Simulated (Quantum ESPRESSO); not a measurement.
## KMgF3: pressure against volume, fitted and tested on a withheld row

System: KMgF3, 1 K, 1 Mg and 3 F in the cell, space group Pm-3m. From the study “KMgF3 (Pm-3m): modes at Γ and the response to a field”.

Method: DFT PBE, scalar-relativistic, plane waves, GBRV ultrasoft pseudopotentials (Quantum ESPRESSO 7.5). Settings shared by all rows: cutoff 55 Ry, 8×8×8 k-mesh, fixed occupations, SCF threshold 1.00e-12 Ry.

Each row is one run; the cell is scaled evenly and the fractional positions agree within 0.0002.

The table, with one value held back (times on 4 MPI ranks of Arm Neoverse N1, shared host):

```
volume (Å³/atom)  pressure (GPa)  time
          12.514           4.757  33 s
          12.913               ?  30 s
          13.312           0.046  35 s
          13.712          -1.792  35 s
          14.111          -3.355  36 s
```

**Question.** Choose a law, fit it, and give the withheld pressure (volume = 12.913 Å³/atom).

**Law.** The bulk modulus is B = −dP/d ln V, and it changes with volume, so the pressure is fitted as a parabola in u = ln(V/13.312). In symbols, P = c0 + c1 u + c2 u², with pressure in GPa.

**Fit.** Least squares on 4 rows gives c0 = 0.052744, c1 = -66.9819 and c2 = 147.201.

```
volume (Å³/atom)          u  computed      fit  computed − fit
          12.514  -0.061818     4.757   4.7559          0.0011
          13.312          0     0.046   0.0527         -0.0067
          13.712   0.029605    -1.792  -1.8013          0.0093
          14.111   0.058289    -3.355  -3.3514         -0.0036
```

At V = 13.312, where u = 0, the slope gives B = −dP/d ln V = 67 GPa. The fit crosses zero pressure at u = 7.9e-4, V = 13.32 Å³/atom.

**Prediction.** At volume = 12.913 Å³/atom, u = -0.030431, so the law predicts 2.2274 GPa. The computed value is 2.209 GPa, 0.0184 below the prediction (0.8 % of it). The row lies between fitted rows, so this is an interpolation.

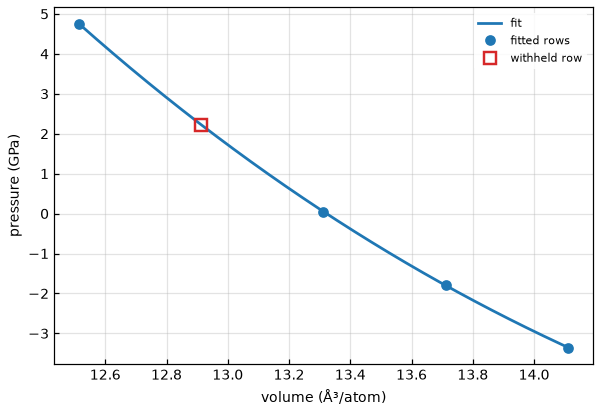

The rows, the fitted law and the withheld row.

[Host names and launcher messages were left out of these logs when they were recorded.]

[Logs are printed without paths, hosts, clocks, repeated set-up lines and the standing remarks that a program may print on its own settings, such as how far it seeks lower states.]

[Hosts, paths, dates, database ids (printed as entryN), source tags and the programs' standing remarks are cut or masked in the printed files.]
